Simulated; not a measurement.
# CH3B (triplet): one geometry, many settings at distance B1–C2 = 1.511 Å

Aim: run CH3B (triplet) at one geometry under a spread of methods and options, and see what each costs and gives.

The runs use an electronic-structure code, Gaussian basis; the settings change from run to run.

21 further runs of the same task are left out: 18 that didn't finish, 3 set aside as unsound or not needed.

### Step 1. What is computed

The geometry derives from a PBE0/def2-TZVP stationary point (not a proven minimum). One bond is set to the value named and the two fragments are kept rigid.

5 atoms, charge 0, spin multiplicity 3.

Atoms are counted from 1 here; the program's logs count them from 0.

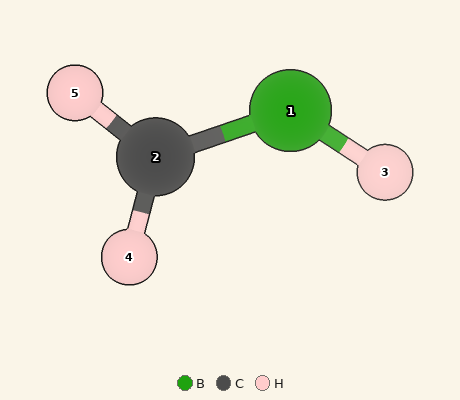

The structure; boron green, carbon dark grey, hydrogen pink; atoms are numbered from 1 in the order of the file.

### Step 2. CCSDT on UHF/STO-3G

File in.yaml:

```yaml
crystal:
  periodic: [false, false, false]
  atoms:
    - {symbol: B, position_ang: [0.000000, -0.166725, 0.821814]}
    - {symbol: C, position_ang: [0.000000, 0.069000, -0.670687]}
    - {symbol: H, position_ang: [0.000000, 0.643783, 1.698084]}
    - {symbol: H, position_ang: [0.000000, 1.062299, -1.123373]}
    - {symbol: H, position_ang: [0.000000, -0.740028, -1.397397]}
basis:
  gaussian: {orbitals: STO-3G, fitting: {mean_field: def2-universal-jkfit}}
magnetization: {spin_polarized: true, initial_magnetization: 2}
correlation: {method: ccsdt, electrons: all}
accuracy: high
scf: {omitted_lower_state_checks: [cluster_reference]}
```

Launch:

```bash
dft run in.yaml --threads 1 --pin off --events-out ev --progress --plain --max-ram 2393MiB
```

The log of the run:

```text
Functional definition: HF
  name "HF"
  cite "Fock, Z. Phys. 61, 126 (1930) doi:10.1007/BF01340294"
  parent pbe
  exchange = exact_x
  correlation = 0
these checks for a lower state are left out or cut short: cluster_reference
204 factors; integrals over basis functions are off by at most 3.8e-3 eV
mean field evaluation 1: about -1723.3578 eV, gradient 9.3e0 eV
mean field evaluation 2: about -1724.3875 eV, gradient 3.6e0 eV
mean field evaluation 4: about -1724.5803 eV, gradient 4.6e-1 eV
mean field evaluation 8: about -1724.5846 eV, gradient 1.7e-8 eV
mean field -1724.58458974 eV, -63.3773147077 hartree, gradient 1.7e-8 eV, S^2 2.006720; 0 other end points of the search recorded, 0 dependent functions left out
reference -1724.58458974 eV, -63.3773147077 hartree; 8, 6 occupied and 5, 7 virtual orbitals, 204 factors
second order -1.65818902 eV of doubles, -0.00000000 eV of singles
cycle   1  -2.10186005 eV  change   -4.4e-1 eV  update   5.6e-2
cycle   2  -2.38052531 eV  change   -2.8e-1 eV  update   2.6e-2
cycle   3  -2.40569029 eV  change   -2.5e-2 eV  update   7.7e-3
cycle   4  -2.40870447 eV  change   -3.0e-3 eV  update   2.9e-3
cycle   5  -2.40815757 eV  change    5.5e-4 eV  update   8.4e-4
cycle   6  -2.40793619 eV  change    2.2e-4 eV  update   3.2e-4
cycle   7  -2.40791872 eV  change    1.7e-5 eV  update   1.5e-4
cycle   8  -2.40798791 eV  change   -6.9e-5 eV  update   5.8e-5
cycle   9  -2.40798841 eV  change   -5.0e-7 eV  update   2.4e-5
cycle  10  -2.40798427 eV  change    4.1e-6 eV  update   9.5e-6
cycle  11  -2.40798283 eV  change    1.4e-6 eV  update   3.8e-6
cycle  12  -2.40798254 eV  change    2.9e-7 eV  update   1.3e-6
cycle  13  -2.40798266 eV  change   -1.2e-7 eV  update   5.2e-7
cycle  14  -2.40798226 eV  change    4.0e-7 eV  update   2.0e-7
cycle  15  -2.40798210 eV  change    1.5e-7 eV  update   7.4e-8
cycle  16  -2.40798210 eV  change    4.6e-9 eV  update   2.9e-8
cycle  17  -2.40798209 eV  change    1.4e-8 eV  update   1.6e-8
cycle  18  -2.40798214 eV  change   -4.9e-8 eV  update   3.1e-8
cycle  19  -2.40798215 eV  change   -1.9e-8 eV  update   1.2e-8
cycle  20  -2.40798216 eV  change   -2.5e-9 eV  update   3.8e-9
cycle  21  -2.40798216 eV  change  -2.3e-10 eV  update   1.5e-9
Total energy: -1726.99257190 eV, -63.4658064197 hartree
Checks for a lower state left out: cluster_reference
```

Wall time 1 s (1 thread of Arm Neoverse V2, shared host).

From the report: ⟨S²⟩ of the determinant 2.007 (pure triplet: 2.00); correlation -2.4080 eV; T1 0.011; largest double amplitude 0.05.

### Step 3. CCSD on UHF/6-31G

in.yaml: that of step 2 with these lines changed.

```diff
@@ -9,6 +9,4 @@
 basis:
-  gaussian: {orbitals: STO-3G, fitting: {mean_field: def2-universal-jkfit}}
+  gaussian: {orbitals: 6-31G}
 magnetization: {spin_polarized: true, initial_magnetization: 2}
-correlation: {method: ccsdt, electrons: all}
-accuracy: high
-scf: {omitted_lower_state_checks: [cluster_reference]}
+correlation: {method: ccsd, electrons: valence}
```

The command is unchanged.

The log of the run:

```text
Functional definition: HF
  name "HF"
  cite "Fock, Z. Phys. 61, 126 (1930) doi:10.1007/BF01340294"
  parent pbe
  exchange = exact_x
  correlation = 0
349 factors; integrals over basis functions are off by at most 2.6e-4 eV
mean field evaluation 1: about -1744.9235 eV, gradient 9.9e0 eV
mean field evaluation 2: about -1744.9233 eV, gradient 9.9e0 eV
mean field evaluation 4: about -1745.9687 eV, gradient 1.1e0 eV
mean field evaluation 8: about -1745.9874 eV, gradient 5.3e-3 eV
mean field evaluation 16: about -1745.9888 eV, gradient 5.1e-2 eV
mean field evaluation 32: about -1743.2521 eV, gradient 2.5e-1 eV
mean field -1745.98737430 eV, -64.1638525328 hartree, gradient 8.9e-6 eV, S^2 2.005575; 2 other end points of the search recorded, 0 dependent functions left out
determinant -1745.98737430 eV, -64.1638525328 hartree, with singles and doubles -1749.55920221 eV, -64.2951147875 hartree
determinant -1743.25286031 eV, -64.0633609973 hartree, with singles and doubles -1746.85590694 eV, -64.1957705186 hartree
2 core orbitals not correlated: weight in the atoms' cores, before any rotation towards them, 1.000 or more for the frozen orbitals, at most 0.000 for the correlated occupied ones
reference -1745.98737430 eV, -64.1638525328 hartree; 6, 4 occupied and 16, 18 virtual orbitals, 349 factors
second order -2.88529381 eV of doubles, -0.00000000 eV of singles
cycle   1  -3.57176188 eV  change    6.6e-5 eV  update   2.1e-4
cycle   2  -3.57170474 eV  change    5.7e-5 eV  update   1.2e-4
cycle   3  -3.57169519 eV  change    9.6e-6 eV  update   3.3e-5
cycle   4  -3.57169843 eV  change   -3.2e-6 eV  update   1.4e-5
cycle   5  -3.57171095 eV  change   -1.3e-5 eV  update   4.0e-6
cycle   6  -3.57171492 eV  change   -4.0e-6 eV  update   1.1e-6
Total energy: -1749.55908923 eV, -64.2951106353 hartree
```

Run time: 0.36 s. Hardware: 1 thread of Arm Neoverse V2, shared host.

From the report: ⟨S²⟩ of the determinant 2.006 (pure triplet: 2.00); correlation -3.5717 eV; T1 0.013; largest double amplitude 0.03.

### Step 4. MRCISD+Q(2,4)/6-31G

in.yaml: that of step 3 with these lines changed.

```diff
@@ -9,4 +9,5 @@
 basis:
-  gaussian: {orbitals: 6-31G}
-magnetization: {spin_polarized: true, initial_magnetization: 2}
-correlation: {method: ccsd, electrons: valence}
+  gaussian: {orbitals: 6-31G, fitting: {mean_field: def2-universal-jkfit}}
+magnetization: {spin_polarized: false, initial_magnetization: 2}
+correlation: {method: fic_mrcisd_q, electrons: outside_noble_gas, active_space: {window: {electrons: 2, orbitals: 4}, states: [{multiplicity: 3, weights: [1, 1]}]}}
+scf: {lower_state_search: off}
```

Launched as before.

The log of the run:

```text
Functional definition: HF
  name "HF"
  cite "Fock, Z. Phys. 61, 126 (1930) doi:10.1007/BF01340294"
  parent pbe
  exchange = exact_x
  correlation = 0
these checks for a lower state are left out or cut short: stability, starts, cluster_reference, orbital_swaps, neighbouring_geometries, increment
204 factors; integrals over basis functions are off by at most 4.9e-2 eV
mean field evaluation 1: about -1744.9222 eV, gradient 1.3e1 eV
mean field evaluation 2: about -1745.8675 eV, gradient 3.0e0 eV
mean field evaluation 4: about -1745.9379 eV, gradient 1.2e-1 eV
mean field -1745.93805719 eV, -64.1620401625 hartree, gradient 2.7e-6 eV, S^2 2.000000; 0 other end points of the search recorded, 0 dependent functions left out
reference -1745.93805719 eV, -64.1620401625 hartree; 8, 6 occupied and 16, 18 virtual orbitals, 204 factors
state -1745.88897815 eV, -64.1602365408 hartree
state -1743.03867168 eV, -64.0554897101 hartree
contracted CI cycle   1: correlation 0.00000000 eV, 0.0000000000 hartree, residual 1.45e1 eV
contracted CI cycle   2: correlation -3.33967050 eV, -0.1227306270 hartree, residual 2.49e0 eV
contracted CI cycle   3: correlation -3.46219546 eV, -0.1272333364 hartree, residual 6.24e-1 eV
contracted CI cycle   4: correlation -3.47027469 eV, -0.1275302424 hartree, residual 1.81e-1 eV
contracted CI cycle   5: correlation -3.47093890 eV, -0.1275546518 hartree, residual 5.45e-2 eV
contracted CI cycle   6: correlation -3.47100680 eV, -0.1275571470 hartree, residual 1.81e-2 eV
contracted CI cycle   7: correlation -3.47101459 eV, -0.1275574336 hartree, residual 5.69e-3 eV
contracted CI cycle   8: correlation -3.47101539 eV, -0.1275574629 hartree, residual 1.83e-3 eV
contracted CI cycle   9: correlation -3.47101547 eV, -0.1275574658 hartree, residual 5.58e-4 eV
state -1745.88897815 eV, -64.1602365408 hartree; corrected -1749.59146153 eV, -64.2963002956 hartree
contracted CI cycle   1: correlation 0.00000000 eV, 0.0000000000 hartree, residual 1.44e1 eV
contracted CI cycle   2: correlation -3.44916721 eV, -0.1267545572 hartree, residual 2.47e0 eV
contracted CI cycle   3: correlation -3.58323413 eV, -0.1316814256 hartree, residual 6.63e-1 eV
contracted CI cycle   4: correlation -3.59365219 eV, -0.1320642820 hartree, residual 1.81e-1 eV
contracted CI cycle   5: correlation -3.59454812 eV, -0.1320972069 hartree, residual 6.57e-2 eV
contracted CI cycle   6: correlation -3.59466604 eV, -0.1321015404 hartree, residual 2.55e-2 eV
contracted CI cycle   7: correlation -3.59468800 eV, -0.1321023474 hartree, residual 1.15e-2 eV
contracted CI cycle   8: correlation -3.59469238 eV, -0.1321025084 hartree, residual 4.96e-3 eV
contracted CI cycle   9: correlation -3.59469307 eV, -0.1321025336 hartree, residual 1.98e-3 eV
contracted CI cycle  10: correlation -3.59469318 eV, -0.1321025377 hartree, residual 7.88e-4 eV
state -1743.03867168 eV, -64.0554897101 hartree; corrected -1746.92941626 eV, -64.1984719364 hartree
Total energy: -1748.26043890 eV, -64.2473861160 hartree
Checks for a lower state left out: stability, starts, cluster_reference, orbital_swaps, neighbouring_geometries, increment
```

Run time: 0.48 s. Hardware: 1 thread of Arm Neoverse V2, shared host.

From the report: 8 determinants; active occupations (of the averaged states) 1.00, 0.50, 0.50, 0.00.

### Step 5. CISD/cc-pVDZ

File in.yaml:

```yaml
crystal:
  periodic: [false, false, false]
  atoms:
    - {symbol: B, position_ang: [0.000000, -0.166725, 0.821814]}
    - {symbol: C, position_ang: [0.000000, 0.069000, -0.670687]}
    - {symbol: H, position_ang: [0.000000, 0.643783, 1.698084]}
    - {symbol: H, position_ang: [0.000000, 1.062299, -1.123373]}
    - {symbol: H, position_ang: [0.000000, -0.740028, -1.397397]}
basis:
  gaussian: {orbitals: cc-pVDZ}
magnetization: {spin_polarized: false, initial_magnetization: 2}
correlation: {active_space: {ras: {orbitals: [4, 2, 35], electrons: 10, max_holes: 2, max_particles: 2}, fixed_orbitals: true}}
accuracy: high
output: {forces: true}
```

Launched as before.

The log of the run:

```text
Functional definition: HF
  name "HF"
  cite "Fock, Z. Phys. 61, 126 (1930) doi:10.1007/BF01340294"
  parent pbe
  exchange = exact_x
  correlation = 0
949 factors; integrals over basis functions are off by at most 3.3e-9 eV
mean field evaluation 1: about -1745.5326 eV, gradient 1.4e1 eV
mean field evaluation 2: about -1745.5331 eV, gradient 1.4e1 eV
mean field evaluation 4: about -1746.6919 eV, gradient 1.1e0 eV
mean field evaluation 8: about -1746.6975 eV, gradient 3.5e-4 eV
mean field -1746.69745052 eV, -64.1899473526 hartree, gradient 1.4e-8 eV, S^2 2.000000; 0 other end points of the search recorded, 0 dependent functions left out
reference -1746.69745052 eV, -64.1899473526 hartree; 8, 6 occupied and 35, 37 virtual orbitals, 949 factors
state -1752.11205229 eV, -64.3889302973 hartree
the calculation of the forces begins
Total energy: -1752.11205229 eV, -64.3889302973 hartree
Atom 0 at     0.000000    -0.166725     0.821814 Å, force     0.000000    -0.359946     0.447649 eV/Å
Atom 1 at     0.000000     0.069000    -0.670687 Å, force    -0.000000     0.101195    -0.315241 eV/Å
Atom 2 at     0.000000     0.643783     1.698084 Å, force    -0.000000     0.226998     0.182245 eV/Å
Atom 3 at     0.000000     1.062299    -1.123373 Å, force     0.000000     0.295784    -0.108377 eV/Å
Atom 4 at     0.000000    -0.740028    -1.397397 Å, force    -0.000000    -0.264030    -0.206275 eV/Å
Dipole moment:    -0.000000     0.126375    -0.297826 e Å
```

It took 4.4 s on 1 thread of Arm Neoverse V2, shared host.

From the report: 90,660 determinants.

### Step 6. CCSDTQ on UHF/STO-3G

in.yaml: that of step 5 with these lines changed.

```diff
@@ -9,6 +9,5 @@
 basis:
-  gaussian: {orbitals: cc-pVDZ}
-magnetization: {spin_polarized: false, initial_magnetization: 2}
-correlation: {active_space: {ras: {orbitals: [4, 2, 35], electrons: 10, max_holes: 2, max_particles: 2}, fixed_orbitals: true}}
-accuracy: high
+  gaussian: {orbitals: STO-3G}
+magnetization: {spin_polarized: true, initial_magnetization: 2}
+correlation: {method: ccsdtq, electrons: valence}
 output: {forces: true}
```

Launched as before.

The log of the run:

```text
Functional definition: HF
  name "HF"
  cite "Fock, Z. Phys. 61, 126 (1930) doi:10.1007/BF01340294"
  parent pbe
  exchange = exact_x
  correlation = 0
206 factors; integrals over basis functions are off by at most 2.3e-8 eV
mean field evaluation 1: about -1723.3207 eV, gradient 9.4e0 eV
mean field evaluation 2: about -1723.3551 eV, gradient 9.3e0 eV
mean field evaluation 4: about -1724.5563 eV, gradient 1.0e0 eV
mean field evaluation 8: about -1724.5778 eV, gradient 7.1e-3 eV
mean field evaluation 16: about -1724.5492 eV, gradient 4.6e-1 eV
mean field evaluation 32: about -1721.4241 eV, gradient 3.9e-1 eV
mean field -1724.57776728 eV, -63.3770639866 hartree, gradient 1.9e-6 eV, S^2 2.006722; 1 other end points of the search recorded, 0 dependent functions left out
determinant -1724.57776728 eV, -63.3770639866 hartree, with singles and doubles -1726.93735344 eV, -63.4637771788 hartree
determinant -1721.42728049 eV, -63.2612857326 hartree, with singles and doubles -1723.78993516 eV, -63.3481116904 hartree
2 core orbitals not correlated: weight in the atoms' cores, before any rotation towards them, 1.000 or more for the frozen orbitals, at most 0.000 for the correlated occupied ones
reference -1724.57776728 eV, -63.3770639866 hartree; 6, 4 occupied and 5, 7 virtual orbitals, 206 factors
second order -1.63696249 eV of doubles, -0.00000000 eV of singles
cycle   1  -2.08179469 eV  change   -4.4e-1 eV  update   5.6e-2
cycle   2  -2.36214166 eV  change   -2.8e-1 eV  update   2.6e-2
cycle   3  -2.38605384 eV  change   -2.4e-2 eV  update   7.8e-3
cycle   4  -2.38944343 eV  change   -3.4e-3 eV  update   3.0e-3
cycle   5  -2.38915032 eV  change    2.9e-4 eV  update   9.0e-4
cycle   6  -2.38903831 eV  change    1.1e-4 eV  update   3.7e-4
cycle   7  -2.38898078 eV  change    5.8e-5 eV  update   1.8e-4
cycle   8  -2.38902532 eV  change   -4.5e-5 eV  update   6.9e-5
cycle   9  -2.38904152 eV  change   -1.6e-5 eV  update   3.1e-5
cycle  10  -2.38903813 eV  change    3.4e-6 eV  update   1.3e-5
cycle  11  -2.38903693 eV  change    1.2e-6 eV  update   6.0e-6
cycle  12  -2.38903543 eV  change    1.5e-6 eV  update   2.4e-6
cycle  13  -2.38903575 eV  change   -3.2e-7 eV  update   9.5e-7
the calculation of the forces begins
Total energy: -1726.96680303 eV, -63.4648594311 hartree
Atom 0 at     0.000000    -0.166725     0.821814 Å, force    -0.000000    -0.419101     1.081535 eV/Å
Atom 1 at     0.000000     0.069000    -0.670687 Å, force    -0.000000     0.317803     0.505101 eV/Å
Atom 2 at     0.000000     0.643783     1.698084 Å, force     0.000000     0.028775    -0.383065 eV/Å
Atom 3 at     0.000000     1.062299    -1.123373 Å, force    -0.000000     0.813264    -0.491474 eV/Å
Atom 4 at     0.000000    -0.740028    -1.397397 Å, force    -0.000000    -0.740741    -0.712097 eV/Å
Dipole moment:     0.000000    -0.002620    -0.191708 e Å
```

Wall time 65 s (1 thread of Arm Neoverse V2, shared host); peak memory 0.68 GiB.

From the report: ⟨S²⟩ of the determinant 2.007 (pure triplet: 2.00); correlation -2.3890 eV; T1 0.013; largest double amplitude 0.05.

### Step 7. The runs in one table

Where basis and cores are those of an earlier UCCSDT(Q)/cc-pVDZ run (-1752.6021 eV), and the state is the same kind, the miss against it is given.

| level | correlated | functions | energy (eV) | from UCCSDT(Q) (meV) | time |
| --- | --- | --- | --- | --- | --- |
| CCSDT on UHF/STO-3G | all | 13 | -1726.9926 |  | 1 s |
| CCSD on UHF/6-31G | valence | 24 | -1749.5591 |  | 0.36 s |
| MRCISD+Q(2,4)/6-31G (mean of several states) | outside noble gas | 24 | -1748.2604 |  | 0.48 s |
| CISD/cc-pVDZ | outside noble gas | 43 | -1752.1121 | 490.0 | 4.4 s |
| CCSDTQ on UHF/STO-3G | valence | 13 | -1726.9668 |  | 65 s |

### Step 8. Results

```
quantity                       value
    runs                           5
quickest   CCSD on UHF/6-31G, 0.36 s
 slowest  CCSDTQ on UHF/STO-3G, 65 s
```

**Reading.** Total energies in different bases, with other cores or another treatment of relativity can't be set against each other. CCSDTQ on UHF/STO-3G took 179 times as long as CCSD on UHF/6-31G; the jobs differ in more than the method.
